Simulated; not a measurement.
# AlN₂H (triplet): SPW92, PBE, r2SCAN, PBE0, B3LYP over vertical spin and charge gaps and displaced geometries, cc-pVDZ, part 2 of 3

Gaussian basis; cc-pVDZ, all electrons in the functionals. Earlier steps stand in the parts before.

**16. r2SCAN, displaced geometry v1**

in.yaml reads:

```yaml
crystal:
  periodic: [false, false, false]
  atoms:
    - {symbol: Al, position_ang: [-0.010578, -0.085675, 1.220133]}
    - {symbol: N, position_ang: [-0.011411, 0.390874, -0.604141]}
    - {symbol: N, position_ang: [0.036553, -0.325489, -1.684533]}
    - {symbol: H, position_ang: [-0.066224, 1.384813, -0.857496]}
basis:
  gaussian: {orbitals: cc-pVDZ}
magnetization: {spin_polarized: true, initial_magnetization: 2}
hamiltonian: {xc: {name: r2SCAN}}
output: {forces: true}
```

The run is started by

```sh
$ dft run in.yaml --threads 1 --pin off --events-out ev --progress --plain --max-ram 2393MiB
```

Output:

```text
Functional definition: r2SCAN
  name "r2SCAN"
  cite "Furness, Kaplan, Ning, Perdew & Sun, J. Phys. Chem. Lett. 11, 8208 (2020) doi:10.1021/acs.jpclett.0c02405"
  cite "Furness, Kaplan, Ning, Perdew & Sun, J. Phys. Chem. Lett. 11, 9248 (2020) doi:10.1021/acs.jpclett.0c03077"
  parent r2scan
  parameter k0 = 0.174
  parameter k1 = 0.065
  parameter a1 = 4.9479
  exchange = r2scan_x(k0 = k0, k1 = k1, a1 = a1)
  correlation = r2scan_c
707 factors; their error is unknown
mean field evaluation 1: about -9574.8974 eV, gradient 4.3e1 eV
mean field evaluation 2: about -9380.8503 eV, gradient 1.4e2 eV
mean field evaluation 4: about -9582.4792 eV, gradient 3.1e1 eV
mean field evaluation 8: about -9588.0898 eV, gradient 9.6e-2 eV
mean field evaluation 16: about -9588.0557 eV, gradient 2.3e-3 eV
mean field evaluation 32: about -9586.3537 eV, gradient 4.1e0 eV
mean field -9588.05570960 eV, -352.3545483101 hartree, gradient 2.6e-5 eV, S^2 2.015638; 3 other end points of the search recorded, 0 dependent functions left out
the calculation of the forces begins
reference -9588.05572078 eV, -352.3545487209 hartree; 15, 13 occupied and 36, 38 virtual orbitals, 707 factors
Total energy: -9588.05572078 eV, -352.3545487209 hartree
Atom 0 at    -0.010578    -0.085675     1.220133 Å, force     0.003396    -0.143076     0.566145 eV/Å
Atom 1 at    -0.011411     0.390874    -0.604141 Å, force    -0.003203    -0.035614    -0.496832 eV/Å
Atom 2 at     0.036553    -0.325489    -1.684533 Å, force     0.027275    -0.375022    -0.200294 eV/Å
Atom 3 at    -0.066224     1.384813    -0.857496 Å, force    -0.027468     0.553712     0.130981 eV/Å
Dipole moment:    -0.021779     0.349358     0.163604 e Å
```

Wall time 8 s (1 thread of Intel Xeon at 2.50GHz, shared host).

From the report: ⟨S²⟩ of the determinant 2.016 (pure triplet: 2.00).

From charge 0, triplet: +0.2 kJ/mol.

**17. r2SCAN, displaced geometry v2**

in.yaml reads:

```yaml
crystal:
  periodic: [false, false, false]
  atoms:
    - {symbol: Al, position_ang: [0.063402, -0.073921, 1.199322]}
    - {symbol: N, position_ang: [-0.101473, 0.427144, -0.602205]}
    - {symbol: N, position_ang: [-0.024852, -0.380953, -1.648164]}
    - {symbol: H, position_ang: [0.058256, 1.336894, -0.832715]}
basis:
  gaussian: {orbitals: cc-pVDZ}
magnetization: {spin_polarized: true, initial_magnetization: 2}
hamiltonian: {xc: {name: r2SCAN}}
```

The command is unchanged.

Output (excerpt; [...] marks lines left out):

```text
Functional definition: r2SCAN
  name "r2SCAN"
  cite "Furness, Kaplan, Ning, Perdew & Sun, J. Phys. Chem. Lett. 11, 8208 (2020) doi:10.1021/acs.jpclett.0c02405"
  cite "Furness, Kaplan, Ning, Perdew & Sun, J. Phys. Chem. Lett. 11, 9248 (2020) doi:10.1021/acs.jpclett.0c03077"
  parent r2scan
[...]
707 factors; their error is unknown
[...]
mean field -9587.85662712 eV, -352.3472321640 hartree, gradient 2.5e-5 eV, S^2 2.015786; 3 other end points of the search recorded, 0 dependent functions left out
reference -9587.85663822 eV, -352.3472325720 hartree; 15, 13 occupied and 36, 38 virtual orbitals, 707 factors
Total energy: -9587.85663822 eV, -352.3472325720 hartree
```

Run time: 15 s. Hardware: 1 thread of Intel Xeon at 2.50GHz, shared host.

From the report: ⟨S²⟩ of the determinant 2.016 (pure triplet: 2.00).

From charge 0, triplet: +19.4 kJ/mol.

**18. PBE0, charge 0, triplet**

in.yaml reads:

```yaml
crystal:
  periodic: [false, false, false]
  atoms:
    - {symbol: Al, position_ang: [0.000000, -0.079269, 1.203465]}
    - {symbol: N, position_ang: [0.000000, 0.413422, -0.609656]}
    - {symbol: N, position_ang: [0.000000, -0.362251, -1.647435]}
    - {symbol: H, position_ang: [0.000000, 1.410865, -0.850200]}
basis:
  gaussian: {orbitals: cc-pVDZ}
magnetization: {spin_polarized: true, initial_magnetization: 2}
hamiltonian: {xc: {name: PBE0}}
output: {orbitals: {seedname: orbitals}}
```

The command is unchanged.

Output (excerpt; [...] marks lines left out):

```text
Functional definition: PBE0
  name "PBE0"
  cite "Adamo & Barone, J. Chem. Phys. 110, 6158 (1999) doi:10.1063/1.478522"
  cite "Perdew, Burke & Ernzerhof, Phys. Rev. Lett. 77, 3865 (1996) doi:10.1103/PhysRevLett.77.3865"
  parent pbe
[...]
498 factors; integrals over basis functions are off by at most 1.4e-3 eV
[...]
mean field -9583.91646297 eV, -352.2024338023 hartree, gradient 2.4e-5 eV, S^2 2.012343; 2 other end points of the search recorded, 0 dependent functions left out
reference -9583.91648479 eV, -352.2024346040 hartree; 15, 13 occupied and 36, 38 virtual orbitals, 498 factors
Total energy: -9583.91648479 eV, -352.2024346040 hartree
```

It took 6 s on 1 thread of Intel Xeon at 2.50GHz, shared host.

From the report: ⟨S²⟩ of the determinant 2.012 (pure triplet: 2.00).

**19. PBE0, charge 0, singlet**

in.yaml, as its differences from that of step 18:

```diff
@@ -9,4 +9,4 @@
   gaussian: {orbitals: cc-pVDZ}
-magnetization: {spin_polarized: true, initial_magnetization: 2}
+magnetization: {spin_polarized: true, initial_magnetization: 0}
 hamiltonian: {xc: {name: PBE0}}
-output: {orbitals: {seedname: orbitals}}
+output: {forces: true, orbitals: {seedname: orbitals}}
```

Same command.

Output:

```text
Functional definition: PBE0
  name "PBE0"
  cite "Adamo & Barone, J. Chem. Phys. 110, 6158 (1999) doi:10.1063/1.478522"
  cite "Perdew, Burke & Ernzerhof, Phys. Rev. Lett. 77, 3865 (1996) doi:10.1103/PhysRevLett.77.3865"
  parent pbe
  parameter a = 0.25
  parameter kappa = 0.804
  parameter beta = 0.06672455060314922
  exchange = (1 - a)*pbe_x(kappa = kappa, mu = beta*pi^2/3) + a*exact_x
  correlation = pbe_c(beta = beta)
498 factors; integrals over basis functions are off by at most 1.4e-3 eV
mean field evaluation 1: about -9580.4762 eV, gradient 2.4e1 eV
mean field evaluation 2: about -9549.9845 eV, gradient 6.2e1 eV
mean field evaluation 4: about -9583.1417 eV, gradient 5.1e0 eV
mean field evaluation 8: about -9583.4551 eV, gradient 4.0e-1 eV
mean field evaluation 16: about -9583.4561 eV, gradient 8.7e-5 eV
mean field evaluation 32: about -9583.1791 eV, gradient 3.3e0 eV
mean field -9583.74796575 eV, -352.1962416435 hartree, gradient 1.7e-5 eV, S^2 0.755602; 6 other end points of the search recorded, 0 dependent functions left out
the calculation of the forces begins
reference -9583.74798725 eV, -352.1962424336 hartree; 14, 14 occupied and 37, 37 virtual orbitals, 498 factors
Total energy: -9583.74798725 eV, -352.1962424336 hartree
Atom 0 at     0.000000    -0.079269     1.203465 Å, force    -0.000000    -0.532121     0.588791 eV/Å
Atom 1 at     0.000000     0.413422    -0.609656 Å, force     0.000001    -0.249855    -1.546641 eV/Å
Atom 2 at     0.000000    -0.362251    -1.647435 Å, force    -0.000000     0.113391     1.076414 eV/Å
Atom 3 at     0.000000     1.410865    -0.850200 Å, force    -0.000001     0.668585    -0.118564 eV/Å
Dipole moment:     0.000000     0.391119     0.384413 e Å
```

Wall time 11 s (1 thread of Intel Xeon at 2.50GHz, shared host).

From the report: ⟨S²⟩ of the determinant 0.756 (pure singlet: 0.00). The determinant is far from a pure spin state, so its energy mixes those of several spin states (harmless only where they are near-degenerate, as at dissociation).

From charge 0, triplet: +16.3 kJ/mol.

The fields below are evaluated on a grid from the run's orbitals.

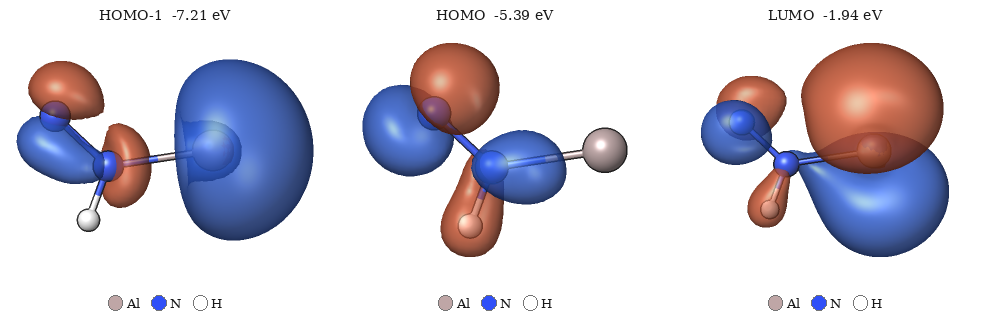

Frontier orbitals at PBE0/cc-pVDZ (alpha spin); each surface holds 70 % of the orbital's density, blue and red mark the sign.

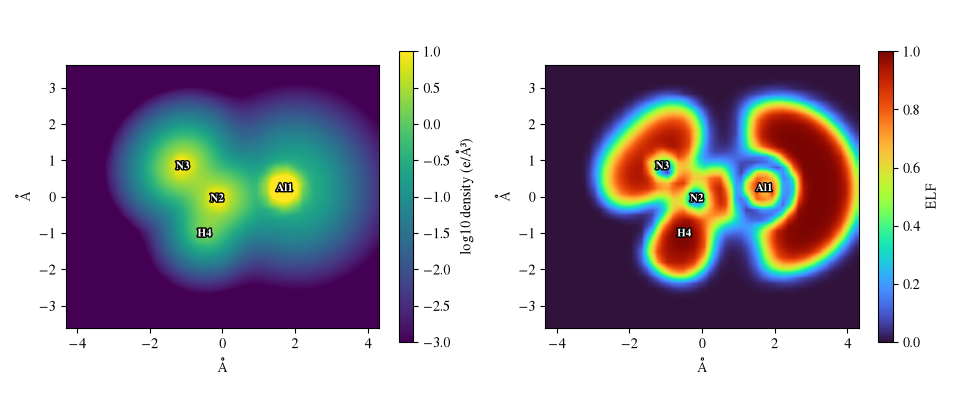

Density (left) and ELF (right) in a plane through or near 4 of the atoms.

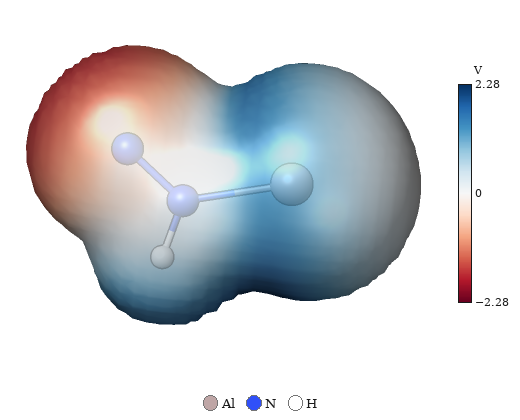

Electrostatic potential on the surface of density 0.002 e/bohr³; red is low, blue high. It runs from -1.64 V near N3 to 2.28 V near Al1.

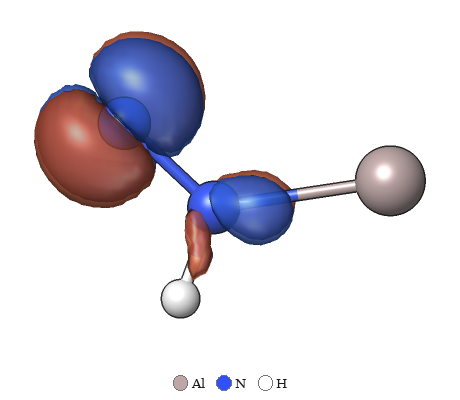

Spin density at ±0.06 e/Å³ (alpha excess blue, beta excess red).

**20. PBE0, charge 0, quintet**

in.yaml, as its differences from that of step 19:

```diff
@@ -9,4 +9,4 @@
   gaussian: {orbitals: cc-pVDZ}
-magnetization: {spin_polarized: true, initial_magnetization: 0}
+magnetization: {spin_polarized: true, initial_magnetization: 4}
 hamiltonian: {xc: {name: PBE0}}
-output: {forces: true, orbitals: {seedname: orbitals}}
+output: {orbitals: {seedname: orbitals}}
```

Launched as before.

Output (excerpt; [...] marks lines left out):

```text
Functional definition: PBE0
  name "PBE0"
  cite "Adamo & Barone, J. Chem. Phys. 110, 6158 (1999) doi:10.1063/1.478522"
  cite "Perdew, Burke & Ernzerhof, Phys. Rev. Lett. 77, 3865 (1996) doi:10.1103/PhysRevLett.77.3865"
  parent pbe
[...]
498 factors; integrals over basis functions are off by at most 1.4e-3 eV
[...]
mean field -9581.50037066 eV, -352.1136440477 hartree, gradient 2.1e-5 eV, S^2 6.017099; 1 other end points of the search recorded, 0 dependent functions left out
reference -9581.50039521 eV, -352.1136449497 hartree; 16, 12 occupied and 35, 39 virtual orbitals, 498 factors
Total energy: -9581.50039521 eV, -352.1136449497 hartree
```

Wall time 8.5 s (1 thread of Intel Xeon at 2.50GHz, shared host).

From the report: ⟨S²⟩ of the determinant 6.017 (pure quintet: 6.00).

From charge 0, triplet: +233.1 kJ/mol.

**21. PBE0, charge 1, doublet**

in.yaml, as its differences from that of step 20:

```diff
@@ -9,4 +9,5 @@
   gaussian: {orbitals: cc-pVDZ}
-magnetization: {spin_polarized: true, initial_magnetization: 4}
+total_charge: 1
+magnetization: {spin_polarized: true, initial_magnetization: 1}
 hamiltonian: {xc: {name: PBE0}}
-output: {orbitals: {seedname: orbitals}}
+output: {forces: true, orbitals: {seedname: orbitals}}
```

Same command.

Output:

```text
Functional definition: PBE0
  name "PBE0"
  cite "Adamo & Barone, J. Chem. Phys. 110, 6158 (1999) doi:10.1063/1.478522"
  cite "Perdew, Burke & Ernzerhof, Phys. Rev. Lett. 77, 3865 (1996) doi:10.1103/PhysRevLett.77.3865"
  parent pbe
  parameter a = 0.25
  parameter kappa = 0.804
  parameter beta = 0.06672455060314922
  exchange = (1 - a)*pbe_x(kappa = kappa, mu = beta*pi^2/3) + a*exact_x
  correlation = pbe_c(beta = beta)
498 factors; integrals over basis functions are off by at most 1.4e-3 eV
mean field evaluation 1: about -9541.1682 eV, gradient 6.6e1 eV
mean field evaluation 2: about -9262.2541 eV, gradient 1.6e2 eV
mean field evaluation 4: about -9574.2720 eV, gradient 1.8e1 eV
mean field evaluation 8: about -9576.2360 eV, gradient 4.1e-1 eV
mean field evaluation 16: about -9576.3280 eV, gradient 6.8e-3 eV
mean field evaluation 32: about -9562.3113 eV, gradient 3.0e1 eV
mean field -9576.32799536 eV, -351.9235627612 hartree, gradient 1.9e-5 eV, S^2 0.766636; 6 other end points of the search recorded, 0 dependent functions left out
the calculation of the forces begins
reference -9576.32801559 eV, -351.9235635046 hartree; 14, 13 occupied and 37, 38 virtual orbitals, 498 factors
Total energy: -9576.32801559 eV, -351.9235635046 hartree
Atom 0 at     0.000000    -0.079269     1.203465 Å, force     0.000000    -1.135141     3.662085 eV/Å
Atom 1 at     0.000000     0.413422    -0.609656 Å, force    -0.000000    -3.237737    -8.210918 eV/Å
Atom 2 at     0.000000    -0.362251    -1.647435 Å, force     0.000000     3.530560     4.882721 eV/Å
Atom 3 at     0.000000     1.410865    -0.850200 Å, force     0.000000     0.842318    -0.333888 eV/Å
Dipole moment:     0.000000     0.345482     0.139720 e Å
```

Wall time 9.5 s (1 thread of Intel Xeon at 2.50GHz, shared host).

From the report: ⟨S²⟩ of the determinant 0.767 (pure doublet: 0.75).

From charge 0, triplet: +732.2 kJ/mol.

**22. PBE0, charge 1, quartet**

in.yaml, as its differences from that of step 21:

```diff
@@ -10,4 +10,4 @@
 total_charge: 1
-magnetization: {spin_polarized: true, initial_magnetization: 1}
+magnetization: {spin_polarized: true, initial_magnetization: 3}
 hamiltonian: {xc: {name: PBE0}}
-output: {forces: true, orbitals: {seedname: orbitals}}
+output: {orbitals: {seedname: orbitals}}
```

The command is unchanged.

Output (excerpt; [...] marks lines left out):

```text
Functional definition: PBE0
  name "PBE0"
  cite "Adamo & Barone, J. Chem. Phys. 110, 6158 (1999) doi:10.1063/1.478522"
  cite "Perdew, Burke & Ernzerhof, Phys. Rev. Lett. 77, 3865 (1996) doi:10.1103/PhysRevLett.77.3865"
  parent pbe
[...]
498 factors; integrals over basis functions are off by at most 1.4e-3 eV
[...]
mean field -9574.93770476 eV, -351.8724705240 hartree, gradient 3.3e-5 eV, S^2 3.776936; 1 other end points of the search recorded, 0 dependent functions left out
reference -9574.93772962 eV, -351.8724714377 hartree; 15, 12 occupied and 36, 39 virtual orbitals, 498 factors
Total energy: -9574.93772962 eV, -351.8724714377 hartree
```

Wall time 3.6 s (1 thread of Intel Xeon at 2.50GHz, shared host).

From the report: ⟨S²⟩ of the determinant 3.777 (pure quartet: 3.75).

From charge 0, triplet: +866.3 kJ/mol.

**23. PBE0, displaced geometry v1**

in.yaml reads:

```yaml
crystal:
  periodic: [false, false, false]
  atoms:
    - {symbol: Al, position_ang: [-0.010578, -0.085675, 1.220133]}
    - {symbol: N, position_ang: [-0.011411, 0.390874, -0.604141]}
    - {symbol: N, position_ang: [0.036553, -0.325489, -1.684533]}
    - {symbol: H, position_ang: [-0.066224, 1.384813, -0.857496]}
basis:
  gaussian: {orbitals: cc-pVDZ}
magnetization: {spin_polarized: true, initial_magnetization: 2}
hamiltonian: {xc: {name: PBE0}}
output: {forces: true, orbitals: {seedname: orbitals}}
```

Launched as before.

Output:

```text
Functional definition: PBE0
  name "PBE0"
  cite "Adamo & Barone, J. Chem. Phys. 110, 6158 (1999) doi:10.1063/1.478522"
  cite "Perdew, Burke & Ernzerhof, Phys. Rev. Lett. 77, 3865 (1996) doi:10.1103/PhysRevLett.77.3865"
  parent pbe
  parameter a = 0.25
  parameter kappa = 0.804
  parameter beta = 0.06672455060314922
  exchange = (1 - a)*pbe_x(kappa = kappa, mu = beta*pi^2/3) + a*exact_x
  correlation = pbe_c(beta = beta)
498 factors; integrals over basis functions are off by at most 1.4e-3 eV
mean field evaluation 1: about -9576.4917 eV, gradient 3.4e1 eV
mean field evaluation 2: about -9481.5765 eV, gradient 1.1e2 eV
mean field evaluation 4: about -9582.8361 eV, gradient 1.5e1 eV
mean field evaluation 8: about -9583.9101 eV, gradient 4.5e-1 eV
mean field evaluation 16: about -9583.9114 eV, gradient 1.5e-3 eV
mean field -9583.91142532 eV, -352.2022486722 hartree, gradient 2.3e-5 eV, S^2 2.012104; 2 other end points of the search recorded, 0 dependent functions left out
the calculation of the forces begins
reference -9583.91144710 eV, -352.2022494725 hartree; 15, 13 occupied and 36, 38 virtual orbitals, 498 factors
Total energy: -9583.91144710 eV, -352.2022494725 hartree
Atom 0 at    -0.010578    -0.085675     1.220133 Å, force     0.003958    -0.122678     0.420734 eV/Å
Atom 1 at    -0.011411     0.390874    -0.604141 Å, force    -0.010657     0.090787    -0.437649 eV/Å
Atom 2 at     0.036553    -0.325489    -1.684533 Å, force     0.025749    -0.364039    -0.147858 eV/Å
Atom 3 at    -0.066224     1.384813    -0.857496 Å, force    -0.019049     0.395929     0.164773 eV/Å
Dipole moment:    -0.022291     0.342230     0.228560 e Å
```

Wall time 5 s (1 thread of Intel Xeon at 2.50GHz, shared host).

From the report: ⟨S²⟩ of the determinant 2.012 (pure triplet: 2.00).

From charge 0, triplet: +0.5 kJ/mol.

**24. PBE0, displaced geometry v2**

in.yaml reads:

```yaml
crystal:
  periodic: [false, false, false]
  atoms:
    - {symbol: Al, position_ang: [0.063402, -0.073921, 1.199322]}
    - {symbol: N, position_ang: [-0.101473, 0.427144, -0.602205]}
    - {symbol: N, position_ang: [-0.024852, -0.380953, -1.648164]}
    - {symbol: H, position_ang: [0.058256, 1.336894, -0.832715]}
basis:
  gaussian: {orbitals: cc-pVDZ}
magnetization: {spin_polarized: true, initial_magnetization: 2}
hamiltonian: {xc: {name: PBE0}}
output: {orbitals: {seedname: orbitals}}
```

Launched as before.

Output (excerpt; [...] marks lines left out):

```text
Functional definition: PBE0
  name "PBE0"
  cite "Adamo & Barone, J. Chem. Phys. 110, 6158 (1999) doi:10.1063/1.478522"
  cite "Perdew, Burke & Ernzerhof, Phys. Rev. Lett. 77, 3865 (1996) doi:10.1103/PhysRevLett.77.3865"
  parent pbe
[...]
498 factors; integrals over basis functions are off by at most 1.2e-3 eV
[...]
mean field -9583.72690849 eV, -352.1954678037 hartree, gradient 4.7e-5 eV, S^2 2.011255; 2 other end points of the search recorded, 0 dependent functions left out
reference -9583.72692986 eV, -352.1954685891 hartree; 15, 13 occupied and 36, 38 virtual orbitals, 498 factors
Total energy: -9583.72692986 eV, -352.1954685891 hartree
```

Run time: 9.1 s. Hardware: 1 thread of Intel Xeon at 2.50GHz, shared host.

From the report: ⟨S²⟩ of the determinant 2.011 (pure triplet: 2.00).

From charge 0, triplet: +18.3 kJ/mol.

**25. B3LYP, charge 0, triplet**

in.yaml reads:

```yaml
crystal:
  periodic: [false, false, false]
  atoms:
    - {symbol: Al, position_ang: [0.000000, -0.079269, 1.203465]}
    - {symbol: N, position_ang: [0.000000, 0.413422, -0.609656]}
    - {symbol: N, position_ang: [0.000000, -0.362251, -1.647435]}
    - {symbol: H, position_ang: [0.000000, 1.410865, -0.850200]}
basis:
  gaussian: {orbitals: cc-pVDZ}
magnetization: {spin_polarized: true, initial_magnetization: 2}
hamiltonian: {xc: {name: B3LYP}}
```

Same command.

Output (excerpt; [...] marks lines left out):

```text
Functional definition: B3LYP
  name "B3LYP"
  cite "Stephens, Devlin, Chabalowski & Frisch, J. Phys. Chem. 98, 11623 (1994) doi:10.1021/j100096a001"
  cite "Becke, Phys. Rev. A 38, 3098 (1988) doi:10.1103/PhysRevA.38.3098"
  cite "Lee, Yang & Parr, Phys. Rev. B 37, 785 (1988) doi:10.1103/PhysRevB.37.785"
  cite "Vosko, Wilk & Nusair, Can. J. Phys. 58, 1200 (1980) doi:10.1139/p80-159"
[...]
498 factors; integrals over basis functions are off by at most 1.4e-3 eV
[...]
mean field -9590.95190141 eV, -352.4609813962 hartree, gradient 8.3e-5 eV, S^2 2.009795; 0 other end points of the search recorded, 0 dependent functions left out
reference -9590.95208723 eV, -352.4609882250 hartree; 15, 13 occupied and 36, 38 virtual orbitals, 498 factors
Total energy: -9590.95208723 eV, -352.4609882250 hartree
```

Wall time 5.5 s (1 thread of Intel Xeon at 2.50GHz, shared host).

From the report: ⟨S²⟩ of the determinant 2.010 (pure triplet: 2.00).

**26. B3LYP, charge 0, singlet**

in.yaml, as its differences from that of step 25:

```diff
@@ -9,3 +9,3 @@
   gaussian: {orbitals: cc-pVDZ}
-magnetization: {spin_polarized: true, initial_magnetization: 2}
+magnetization: {spin_polarized: true, initial_magnetization: 0}
 hamiltonian: {xc: {name: B3LYP}}
```

The command is unchanged.

Output (excerpt; [...] marks lines left out):

```text
Functional definition: B3LYP
  name "B3LYP"
  cite "Stephens, Devlin, Chabalowski & Frisch, J. Phys. Chem. 98, 11623 (1994) doi:10.1021/j100096a001"
  cite "Becke, Phys. Rev. A 38, 3098 (1988) doi:10.1103/PhysRevA.38.3098"
  cite "Lee, Yang & Parr, Phys. Rev. B 37, 785 (1988) doi:10.1103/PhysRevB.37.785"
  cite "Vosko, Wilk & Nusair, Can. J. Phys. 58, 1200 (1980) doi:10.1139/p80-159"
[...]
498 factors; integrals over basis functions are off by at most 1.4e-3 eV
[...]
mean field -9590.84576862 eV, -352.4570810880 hartree, gradient 1.4e-5 eV, S^2 0.702669; 8 other end points of the search recorded, 0 dependent functions left out
reference -9590.84595411 eV, -352.4570879047 hartree; 14, 14 occupied and 37, 37 virtual orbitals, 498 factors
Total energy: -9590.84595411 eV, -352.4570879047 hartree
```

Wall time 8.5 s (1 thread of Intel Xeon at 2.50GHz, shared host).

From the report: ⟨S²⟩ of the determinant 0.703 (pure singlet: 0.00). The determinant is far from a pure spin state, so its energy mixes those of several spin states (harmless only where they are near-degenerate, as at dissociation).

From charge 0, triplet: +10.2 kJ/mol.

**27. B3LYP, charge 0, quintet**

in.yaml, as its differences from that of step 26:

```diff
@@ -9,3 +9,3 @@
   gaussian: {orbitals: cc-pVDZ}
-magnetization: {spin_polarized: true, initial_magnetization: 0}
+magnetization: {spin_polarized: true, initial_magnetization: 4}
 hamiltonian: {xc: {name: B3LYP}}
```

Same command.

Output (excerpt; [...] marks lines left out):

```text
Functional definition: B3LYP
  name "B3LYP"
  cite "Stephens, Devlin, Chabalowski & Frisch, J. Phys. Chem. 98, 11623 (1994) doi:10.1021/j100096a001"
  cite "Becke, Phys. Rev. A 38, 3098 (1988) doi:10.1103/PhysRevA.38.3098"
  cite "Lee, Yang & Parr, Phys. Rev. B 37, 785 (1988) doi:10.1103/PhysRevB.37.785"
  cite "Vosko, Wilk & Nusair, Can. J. Phys. 58, 1200 (1980) doi:10.1139/p80-159"
[...]
498 factors; integrals over basis functions are off by at most 1.4e-3 eV
[...]
mean field -9588.25636753 eV, -352.3619223532 hartree, gradient 3.2e-5 eV, S^2 6.012306; 1 other end points of the search recorded, 0 dependent functions left out
reference -9588.25655140 eV, -352.3619291103 hartree; 16, 12 occupied and 35, 39 virtual orbitals, 498 factors
Total energy: -9588.25655140 eV, -352.3619291103 hartree
```

Wall time 7.5 s (1 thread of Intel Xeon at 2.50GHz, shared host).

From the report: ⟨S²⟩ of the determinant 6.012 (pure quintet: 6.00).

From charge 0, triplet: +260.1 kJ/mol.

(Continued in part 3 of 3.)
